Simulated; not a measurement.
**Run report: W5H12O21, molecular dynamics (part 1 of 3)**

System: W5H12O21.
Method: RKS BLYP-d3bj/def2-SVP.

The geometry comes from this level: PBE-D4/def2-SVP.

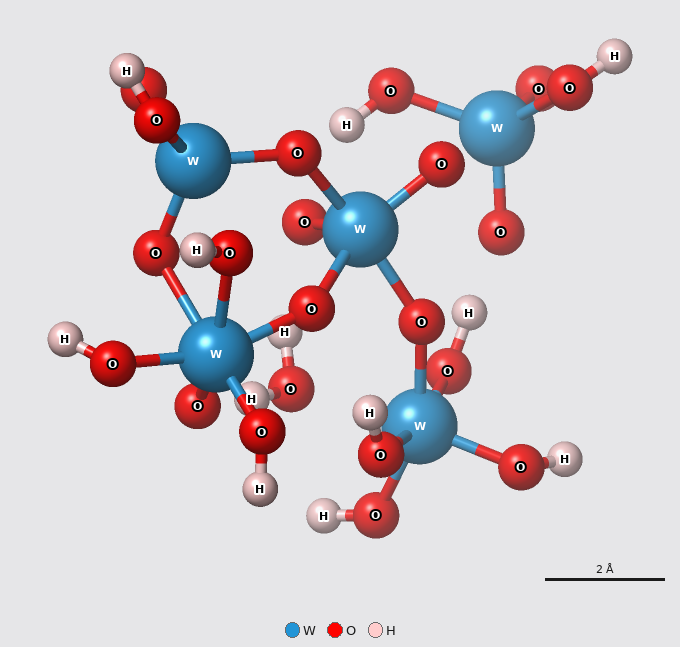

The starting structure (ball-and-stick view, seen at a tilt). Sticks mark near contacts.

The input
```yaml
crystal:
  periodic: [false, false, false]
  atoms:
    - {symbol: W, position_ang: [0.980609, -0.189775, 0.344700]}
    - {symbol: W, position_ang: [-2.051353, -2.229495, -0.008372]}
    - {symbol: W, position_ang: [-1.575894, 2.556491, 0.304727]}
    - {symbol: W, position_ang: [3.174791, -3.193082, -0.080553]}
    - {symbol: W, position_ang: [1.622473, 3.202349, -0.101740]}
    - {symbol: O, position_ang: [-2.772143, -0.732866, 0.924628]}
    - {symbol: O, position_ang: [-3.527913, -2.445131, -1.162958]}
    - {symbol: O, position_ang: [-2.016910, 4.365859, -0.155476]}
    - {symbol: O, position_ang: [-2.316883, 1.732322, -1.055229]}
    - {symbol: O, position_ang: [-0.389057, -1.501783, 0.632941]}
    - {symbol: O, position_ang: [1.480652, -3.669306, -0.229443]}
    - {symbol: O, position_ang: [3.862087, -3.228218, 1.705200]}
    - {symbol: O, position_ang: [-0.922691, -3.412242, -0.889195]}
    - {symbol: O, position_ang: [-2.567381, -3.447795, 1.325562]}
    - {symbol: O, position_ang: [-1.637868, -0.747572, -1.706127]}
    - {symbol: O, position_ang: [0.006780, 3.427496, 1.453177]}
    - {symbol: O, position_ang: [2.051630, 4.834631, 0.845545]}
    - {symbol: O, position_ang: [0.091074, 2.999600, -1.054720]}
    - {symbol: O, position_ang: [-0.561434, 1.034411, 0.825136]}
    - {symbol: O, position_ang: [-2.882123, 2.449868, 1.659436]}
    - {symbol: O, position_ang: [3.609889, -1.834261, -1.321707]}
    - {symbol: O, position_ang: [4.063122, -4.512611, -0.735261]}
    - {symbol: O, position_ang: [2.239903, -1.188952, 1.063607]}
    - {symbol: O, position_ang: [2.797414, 3.448475, -1.339434]}
    - {symbol: O, position_ang: [1.144638, -0.371407, -1.389854]}
    - {symbol: O, position_ang: [2.011533, 1.509191, 0.567211]}
    - {symbol: H, position_ang: [-2.163660, -0.070511, 1.331557]}
    - {symbol: H, position_ang: [-3.592511, -2.042300, -2.050054]}
    - {symbol: H, position_ang: [-1.663983, 4.815035, -0.945450]}
    - {symbol: H, position_ang: [-1.957796, 0.203089, -1.538822]}
    - {symbol: H, position_ang: [4.503025, -3.931698, 1.921939]}
    - {symbol: H, position_ang: [0.097426, -3.559678, -0.693866]}
    - {symbol: H, position_ang: [-2.285563, -4.383039, 1.290311]}
    - {symbol: H, position_ang: [-0.680639, -0.657721, -1.948794]}
    - {symbol: H, position_ang: [-0.090486, 4.357170, 1.738852]}
    - {symbol: H, position_ang: [2.825670, 5.315478, 0.491165]}
    - {symbol: H, position_ang: [-3.832115, 2.261676, 1.548888]}
    - {symbol: H, position_ang: [2.925677, -1.163708, -1.567505]}
basis:
  gaussian: {orbitals: def2-SVP, fitting: {mean_field: def2-universal-jkfit}}
hamiltonian: {xc: {name: BLYP}, dispersion: d3bj}
md: {timestep: 1 fs, n_steps: 25, ensemble: nvt_langevin, temperature: 300, initial_velocities: maxwell_boltzmann, friction: 0.01, seed: 11}
scf: {omitted_lower_state_checks: [starts]}
```

Machine: 2 CPU threads, shared host.

Launch command:
```bash
dft run in.yaml --threads 2 --pin off --events-out ev --progress --plain --max-ram 32768MiB --backend cuda --devices 0, --max-vram 18GiB
```

What the program printed
```
Functional definition: BLYP
  name "BLYP"
  cite "Becke, Phys. Rev. A 38, 3098 (1988) doi:10.1103/PhysRevA.38.3098"
  cite "Lee, Yang & Parr, Phys. Rev. B 37, 785 (1988) doi:10.1103/PhysRevB.37.785"
  parameter beta = 0.0042
  parameter a = 0.04918
  parameter b = 0.132
  parameter c = 0.2533
  parameter d = 0.349
  exchange = b88_x(beta = beta)
  correlation = lyp_c(a = a, b = b, c = c, d = d)
these checks for a lower state are left out or cut short: starts
2968 factors; integrals over basis functions are off by at most 1.7e-1 eV
mean field evaluation 1: about -52166.0321 eV, gradient 2.8e2 eV
mean field evaluation 2: about -50568.5188 eV, gradient 8.1e2 eV
mean field evaluation 4: about -52268.0493 eV, gradient 1.3e2 eV
mean field evaluation 8: about -52301.5649 eV, gradient 2.5e1 eV
mean field evaluation 16: about -52302.7537 eV, gradient 2.7e-1 eV
mean field -52302.75388571 eV, -1922.0907532201 hartree, gradient 3.0e-5 eV, S^2 0.000000; 0 other end points of the search recorded, 0 dependent functions left out
the calculation of the forces begins
reference -52302.75467873 eV, -1922.0907823631 hartree; 125, 125 occupied and 389, 389 virtual orbitals, 2968 factors
md step     0: t =     0.00 fs  T =   292.1 K  F+E_penalty+E_count = -52306.71325848 eV  E_kin = 1.434786 eV  (46 SCF iters)
these checks for a lower state are left out or cut short: starts, cluster_reference, orbital_swaps, neighbouring_geometries, increment
2968 factors; integrals over basis functions are off by at most 1.7e-1 eV
mean field evaluation 32: about -52302.6437 eV, gradient 1.9e1 eV
mean field -52302.69573488 eV, -1922.0886162164 hartree, gradient 1.2e-5 eV, S^2 0.000000; 0 other end points of the search recorded, 0 dependent functions left out
the calculation of the forces begins
reference -52302.69652768 eV, -1922.0886453511 hartree; 125, 125 occupied and 389, 389 virtual orbitals, 2968 factors
md step     1: t =     1.00 fs  T =   275.6 K  F+E_penalty+E_count = -52306.65371129 eV  E_kin = 1.353745 eV  (40 SCF iters, 19 dispersion substeps)
[... from here on the SCF iterations and repeated set-up lines of each step are left out, up to the last step ...]
md step     2: t =     2.00 fs  T =   247.5 K  F+E_penalty+E_count = -52306.54762609 eV  E_kin = 1.215596 eV  (40 SCF iters, 19 dispersion substeps)
md step     3: t =     3.00 fs  T =   232.2 K  F+E_penalty+E_count = -52306.50602141 eV  E_kin = 1.140666 eV  (39 SCF iters, 19 dispersion substeps)
md step     4: t =     4.00 fs  T =   236.6 K  F+E_penalty+E_count = -52306.50127874 eV  E_kin = 1.162117 eV  (41 SCF iters, 19 dispersion substeps)
md step     5: t =     5.00 fs  T =   226.5 K  F+E_penalty+E_count = -52306.43537902 eV  E_kin = 1.112776 eV  (41 SCF iters, 19 dispersion substeps)
md step     6: t =     6.00 fs  T =   198.9 K  F+E_penalty+E_count = -52306.31890553 eV  E_kin = 0.976746 eV  (41 SCF iters, 19 dispersion substeps)
md step     7: t =     7.00 fs  T =   180.0 K  F+E_penalty+E_count = -52306.22691433 eV  E_kin = 0.884280 eV  (41 SCF iters, 19 dispersion substeps)
md step     8: t =     8.00 fs  T =   168.3 K  F+E_penalty+E_count = -52306.20360900 eV  E_kin = 0.826588 eV  (42 SCF iters, 19 dispersion substeps)
md step     9: t =     9.00 fs  T =   176.8 K  F+E_penalty+E_count = -52306.19108237 eV  E_kin = 0.868185 eV  (42 SCF iters, 19 dispersion substeps)
md step    10: t =    10.00 fs  T =   162.9 K  F+E_penalty+E_count = -52306.10449277 eV  E_kin = 0.800254 eV  (41 SCF iters, 19 dispersion substeps)
md step    11: t =    11.00 fs  T =   150.0 K  F+E_penalty+E_count = -52306.02888709 eV  E_kin = 0.736806 eV  (41 SCF iters, 19 dispersion substeps)
md step    12: t =    12.00 fs  T =   157.0 K  F+E_penalty+E_count = -52306.06334998 eV  E_kin = 0.770964 eV  (41 SCF iters, 19 dispersion substeps)
md step    13: t =    13.00 fs  T =   175.8 K  F+E_penalty+E_count = -52306.12863081 eV  E_kin = 0.863615 eV  (42 SCF iters, 19 dispersion substeps)
md step    14: t =    14.00 fs  T =   169.4 K  F+E_penalty+E_count = -52306.11260766 eV  E_kin = 0.831853 eV  (42 SCF iters, 19 dispersion substeps)
md step    15: t =    15.00 fs  T =   158.8 K  F+E_penalty+E_count = -52306.03979267 eV  E_kin = 0.780036 eV  (42 SCF iters, 19 dispersion substeps)
md step    16: t =    16.00 fs  T =   166.4 K  F+E_penalty+E_count = -52306.02838567 eV  E_kin = 0.817472 eV  (41 SCF iters, 19 dispersion substeps)
md step    17: t =    17.00 fs  T =   182.9 K  F+E_penalty+E_count = -52306.12160950 eV  E_kin = 0.898404 eV  (41 SCF iters, 19 dispersion substeps)
md step    18: t =    18.00 fs  T =   203.6 K  F+E_penalty+E_count = -52306.20976924 eV  E_kin = 1.000209 eV  (41 SCF iters, 19 dispersion substeps)
md step    19: t =    19.00 fs  T =   196.5 K  F+E_penalty+E_count = -52306.16484150 eV  E_kin = 0.965001 eV  (41 SCF iters, 19 dispersion substeps)
md step    20: t =    20.00 fs  T =   190.6 K  F+E_penalty+E_count = -52306.09598529 eV  E_kin = 0.936258 eV  (41 SCF iters, 19 dispersion substeps)
md step    21: t =    21.00 fs  T =   204.8 K  F+E_penalty+E_count = -52306.14595452 eV  E_kin = 1.005892 eV  (41 SCF iters, 19 dispersion substeps)
md step    22: t =    22.00 fs  T =   222.7 K  F+E_penalty+E_count = -52306.21125016 eV  E_kin = 1.093659 eV  (18 SCF iters, 19 dispersion substeps)
md step    23: t =    23.00 fs  T =   214.7 K  F+E_penalty+E_count = -52306.17817557 eV  E_kin = 1.054755 eV  (41 SCF iters, 19 dispersion substeps)
md step    24: t =    24.00 fs  T =   207.3 K  F+E_penalty+E_count = -52306.12147232 eV  E_kin = 1.018316 eV  (41 SCF iters, 19 dispersion substeps)
these checks for a lower state are left out or cut short: starts, cluster_reference, orbital_swaps, neighbouring_geometries, increment
2968 factors; integrals over basis functions are off by at most 2.0e-1 eV
mean field -52302.15192249 eV, -1922.0686314798 hartree, gradient 1.6e-5 eV, S^2 0.000000; 0 other end points of the search recorded, 0 dependent functions left out
the calculation of the forces begins
reference -52302.15272107 eV, -1922.0686608268 hartree; 125, 125 occupied and 389, 389 virtual orbitals, 2968 factors
these checks for a lower state are left out or cut short: starts
2968 factors; integrals over basis functions are off by at most 2.0e-1 eV
mean field -52302.15192249 eV, -1922.0686314798 hartree, gradient 1.6e-5 eV, S^2 0.000000; 0 other end points of the search recorded, 0 dependent functions left out
the calculation of the forces begins
reference -52302.15272107 eV, -1922.0686608268 hartree; 125, 125 occupied and 389, 389 virtual orbitals, 2968 factors
md step    25: t =    25.00 fs  T =   200.7 K  F+E_penalty+E_count = -52306.13130019 eV  E_kin = 0.985762 eV  (17 SCF iters, 19 dispersion substeps)
```

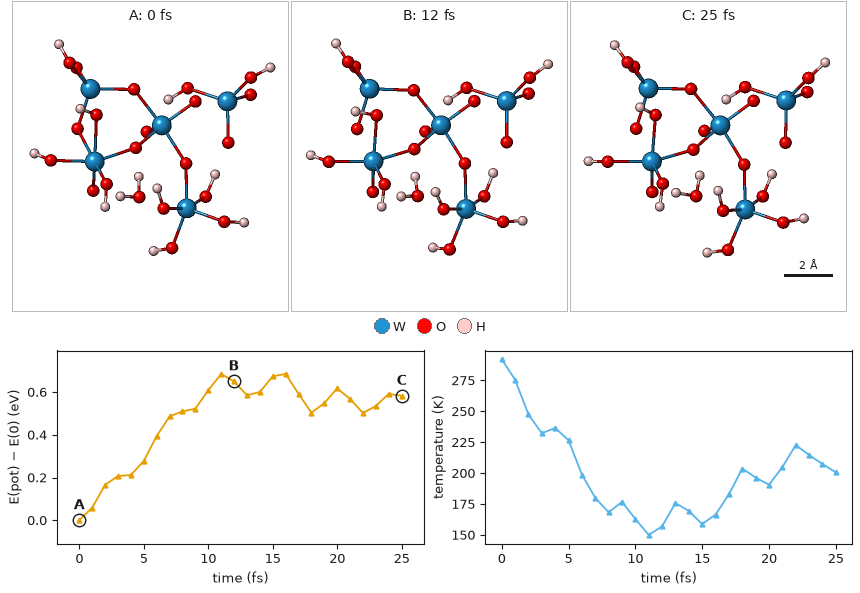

Frames of the molecular dynamics (ball-and-stick, seen at a tilt) above the curves, on which the letters mark them. The trajectory kept here has 26 frames over 25 fs. The temperature starts at 292 K, ranges from 150 to 292 K and averages 192 K over the second half. The potential energy ends 0.582 eV above its first value. After an unweighted best fit of the last frame on the first, the root-mean-square displacement is 0.13 Å, and H29 has moved furthest (0.36 Å).

```
Total energy: -52306.13209877 eV, -1922.2149002599 hartree
Atom 0 at     0.964756    -0.184100     0.395600 Å, force    -0.585792     0.104785    -0.150498 eV/Å
Atom 1 at    -2.081119    -2.276090    -0.015259 Å, force    -0.890100     0.988325     0.242117 eV/Å
Atom 2 at    -1.602240     2.600481     0.324208 Å, force    -2.311963    -0.328595     0.862649 eV/Å
Atom 3 at     3.229565    -3.210235    -0.090508 Å, force    -0.416289     0.108701    -0.949025 eV/Å
Atom 4 at     1.643487     3.197112    -0.142888 Å, force    -0.757514     1.268912     0.041614 eV/Å
Atom 5 at    -2.852922    -0.810000     0.966966 Å, force     0.626804     0.429310     0.362384 eV/Å
Atom 6 at    -3.645019    -2.371530    -1.137432 Å, force     0.540519     0.882970    -1.803849 eV/Å
Atom 7 at    -2.118039     4.414771    -0.122498 Å, force     0.218539    -0.170126     0.063986 eV/Å
Atom 8 at    -2.409680     1.714692    -0.948516 Å, force    -0.149678     0.103165    -0.871413 eV/Å
Atom 9 at    -0.433842    -1.514313     0.640316 Å, force     0.414881     0.084036     0.133833 eV/Å
Atom 10 at     1.489413    -3.648211    -0.284260 Å, force     1.311580    -0.022386     0.016819 eV/Å
Atom 11 at     3.830942    -3.172161     1.736590 Å, force     0.537129    -0.482085    -0.111885 eV/Å
Atom 12 at    -0.909304    -3.386966    -0.919501 Å, force     0.406623    -0.537666    -0.408096 eV/Å
Atom 13 at    -2.584082    -3.490485     1.369678 Å, force     0.695213    -0.751445    -0.394853 eV/Å
Atom 14 at    -1.609107    -0.711045    -1.741405 Å, force     0.172356     0.401118     0.127268 eV/Å
Atom 15 at     0.018480     3.368851     1.424369 Å, force     0.446256     0.201528     0.305504 eV/Å
Atom 16 at     2.058711     4.847556     0.834613 Å, force     0.863803     0.595265    -0.747940 eV/Å
Atom 17 at     0.107294     2.947242    -1.112110 Å, force     0.294100     0.312748    -0.079066 eV/Å
Atom 18 at    -0.640943     1.021793     0.801822 Å, force     0.750786    -0.189673     0.355996 eV/Å
Atom 19 at    -2.915917     2.556345     1.727974 Å, force    -0.418443    -0.224796    -0.228891 eV/Å
Atom 20 at     3.626494    -1.764085    -1.281180 Å, force     0.129800    -0.674913     0.275732 eV/Å
Atom 21 at     4.203393    -4.455373    -0.848630 Å, force    -0.746494     0.634352     0.748644 eV/Å
Atom 22 at     2.257907    -1.167042     1.084415 Å, force    -0.155491    -0.016630     0.278455 eV/Å
Atom 23 at     2.810388     3.491259    -1.352334 Å, force     1.105566     0.169231    -1.170902 eV/Å
Atom 24 at     1.151175    -0.316516    -1.342268 Å, force    -0.012596    -0.337900    -0.330890 eV/Å
Atom 25 at     2.029736     1.540217     0.501189 Å, force     0.243300    -1.426662     0.859019 eV/Å
Atom 26 at    -2.269422    -0.166840     1.475921 Å, force    -0.481174    -0.550429    -0.571903 eV/Å
Atom 27 at    -3.728955    -1.877758    -2.051413 Å, force     0.263859    -1.104924     2.168796 eV/Å
Atom 28 at    -2.072260     4.909692    -0.956765 Å, force     0.111714     0.089579    -0.211994 eV/Å
Atom 29 at    -1.816683     0.298974    -1.629503 Å, force    -0.194690    -0.989103     0.224796 eV/Å
Atom 30 at     4.635257    -3.662725     2.039329 Å, force    -0.446046     0.159559    -0.219071 eV/Å
Atom 31 at     0.148508    -3.565364    -0.833092 Å, force    -0.647033     0.208491     0.297572 eV/Å
Atom 32 at    -2.114470    -4.373590     1.429895 Å, force    -0.479345     0.791246    -0.086036 eV/Å
Atom 33 at    -0.622812    -0.748397    -1.871298 Å, force    -0.219550     0.210709    -0.228005 eV/Å
Atom 34 at    -0.009353     4.289891     1.728883 Å, force    -0.040991     0.478605     0.233095 eV/Å
Atom 35 at     2.780159     5.369112     0.351319 Å, force    -0.952067    -0.670768     0.789111 eV/Å
Atom 36 at    -3.901396     2.439185     1.615569 Å, force     0.927539     0.097878     0.052303 eV/Å
Atom 37 at     2.920767    -1.146816    -1.588734 Å, force    -0.155115     0.157588     0.124623 eV/Å
Dipole moment:    -0.665078     0.250020     0.336813 e Å
Checks for a lower state left out: starts
```

Trajectory as extended XYZ (Å, eV, eV/Å), 13 of the 26 frames kept, from step=0 to step=25
```
38
Properties=species:S:1:pos:R:3:forces:R:3 step=0 time_fs=0.0 energy=-52306.71326 temperature=292.1
W     0.9806   -0.1898    0.3447   -0.1301   0.1412   0.2458
W    -2.0514   -2.2295   -0.0084    0.0159   0.0494  -0.0256
W    -1.5759    2.5565    0.3047    0.0358   0.0807   0.0771
W     3.1748   -3.1931   -0.0806    0.0065   0.1799   0.1108
W     1.6225    3.2023   -0.1017    0.0475   0.0764   0.1811
O    -2.7721   -0.7329    0.9246   -0.1471   0.2549   0.1626
O    -3.5279   -2.4451   -1.1630   -0.2874  -0.0716  -0.1663
O    -2.0169    4.3659   -0.1555   -0.1051   0.2811  -0.0229
O    -2.3169    1.7323   -1.0552   -0.2312  -0.1955  -0.3530
O    -0.3891   -1.5018    0.6329    0.0507  -0.0863   0.1545
O     1.4807   -3.6693   -0.2294   -0.3558  -0.1368  -0.0090
O     3.8621   -3.2282    1.7052    0.0794   0.0322   0.2783
O    -0.9227   -3.4122   -0.8892    0.1966  -0.2459  -0.2077
O    -2.5674   -3.4478    1.3256   -0.1108  -0.1842   0.2654
O    -1.6379   -0.7476   -1.7061    0.0059   0.0495  -0.0856
O     0.0068    3.4275    1.4532    0.0191   0.0449   0.1740
O     2.0516    4.8346    0.8455    0.0444   0.2308   0.1607
O     0.0911    2.9996   -1.0547   -0.2086  -0.0143  -0.2822
O    -0.5614    1.0344    0.8251   -0.0098  -0.1325   0.1277
O    -2.8821    2.4499    1.6594   -0.1545   0.0058   0.2641
O     3.6099   -1.8343   -1.3217    0.1018   0.2160  -0.2187
O     4.0631   -4.5126   -0.7353    0.3022  -0.4322  -0.2158
O     2.2399   -1.1890    1.0636    0.2817  -0.1616   0.2681
O     2.7974    3.4485   -1.3394    0.3775   0.0685  -0.3974
O     1.1446   -0.3714   -1.3899    0.0320  -0.0261  -0.4984
O     2.0115    1.5092    0.5672    0.2005  -0.0843   0.1512
H    -2.1637   -0.0705    1.3316   -0.0222   0.0072   0.0301
H    -3.5925   -2.0423   -2.0501   -0.0299   0.0204  -0.0702
H    -1.6640    4.8150   -0.9455    0.0223   0.0486  -0.0590
H    -1.9578    0.2031   -1.5388   -0.0042  -0.0006  -0.0297
H     4.5030   -3.9317    1.9219    0.0599  -0.0570   0.0440
H     0.0974   -3.5597   -0.6939   -0.0599  -0.0063  -0.0340
H    -2.2856   -4.3830    1.2903    0.0094  -0.0805   0.0156
H    -0.6806   -0.6577   -1.9488    0.0252   0.0084  -0.0358
H    -0.0905    4.3572    1.7389   -0.0082   0.0502   0.0319
H     2.8257    5.3155    0.4912    0.0582   0.0628  -0.0071
H    -3.8321    2.2617    1.5489   -0.1089  -0.0285   0.0127
H     2.9257   -1.1637   -1.5675    0.0010   0.0353  -0.0373
```

Run time: the run behind this (38 atoms in its input) took 3.2 min of wall time on one NVIDIA H100 GPU, with 2 threads of AMD EPYC 7R13. The machine and GPU were shared, and the program was a development build.
